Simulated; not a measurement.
# Band structure of LiC by LDA and PBEsol

LiC, orthorhombic, space group Immm (No. 71), a = 3.652 Å, b = 4.831 Å and c = 5.434 Å. The same cell and path were run with LDA and PBEsol. Each set has its zero at its own valence-band top.

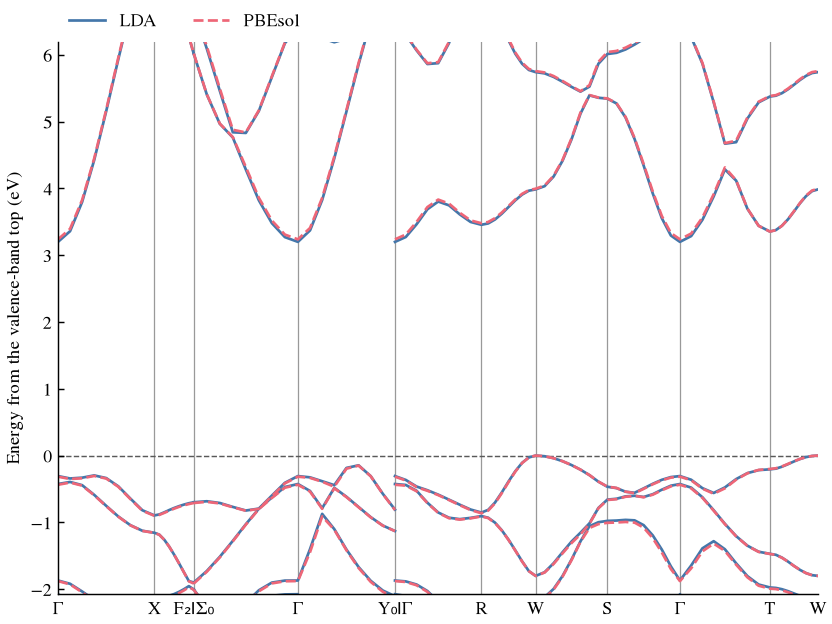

| functional | gap on the path (eV) | smallest vertical gap (eV) | valence top | conduction bottom |
| --- | --- | --- | --- | --- |
| LDA | 3.20 | 3.51 | W | Γ |
| PBEsol | 3.24 | 3.55 | W | Γ |

PBEsol gives the widest gap on this path, 3.24 eV, and LDA the narrowest, 3.20 eV: 0.04 eV apart. Both band edges stay at the same points.

Values given without a source come from calculations.

Wall times of the underlying runs (LiC, 4 atoms, k-mesh 8×8×8, cutoff 420 eV), all on 2 threads of Arm Neoverse V2, shared host:

| run | level | dense mesh | wall time |
| --- | --- | --- | --- |
| relaxation of atoms | PBEsol | – | 6.6 s |
| SCF, dense-mesh levels and bands, from a saved state | PBEsol | 12×12×12 | 4.8 s |
| SCF | LDA | – | 1.6 s |
| SCF, dense-mesh levels and bands, from a saved state | LDA | 12×12×12 | 4.4 s |
